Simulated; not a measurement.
# Sr on the Al site in AlAs: how the atoms around it move

Sr on the Al site in AlAs, a crystal with space group F4̄3m: charge state +1, in a supercell of 54 atoms whose total spin moment was set to 2 μB. The atoms were relaxed with r²SCAN.

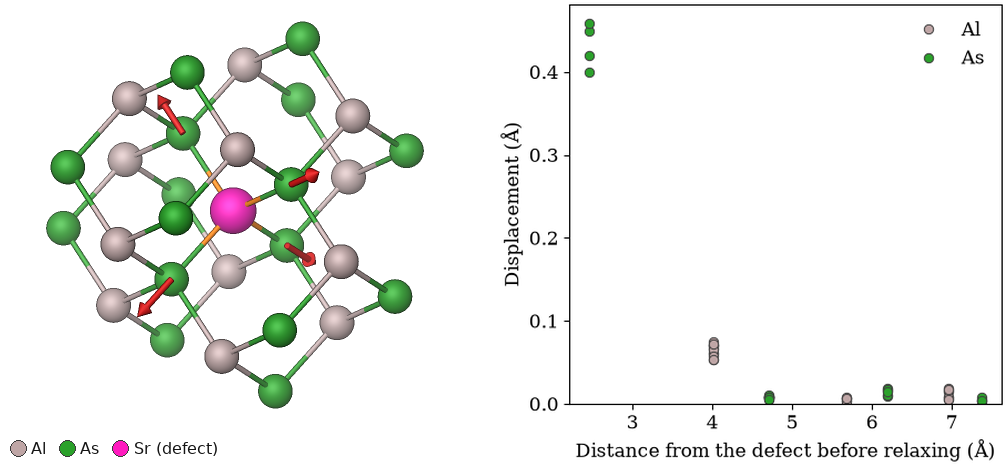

Left: the surroundings of the defect before relaxing, with arrows 3 times as long as the displacements. Right: how far each other atom moves.

The nearest neighbours of the Sr atom are four As. Their distance from it grows from 2.46 to 2.89 Å on average. The largest displacement of another atom is 0.46 Å; beyond 6.0 Å, half the shortest distance between a defect and its periodic image, no atom moves by more than 0.02 Å.

The run (relaxation of atoms, r2SCAN, spin-polarised, SrAl26As27, 54 atoms, charge +1, k-mesh 2×2×2, cutoff 500 eV) took 25 min on 4 threads of Arm Neoverse V2, shared host.
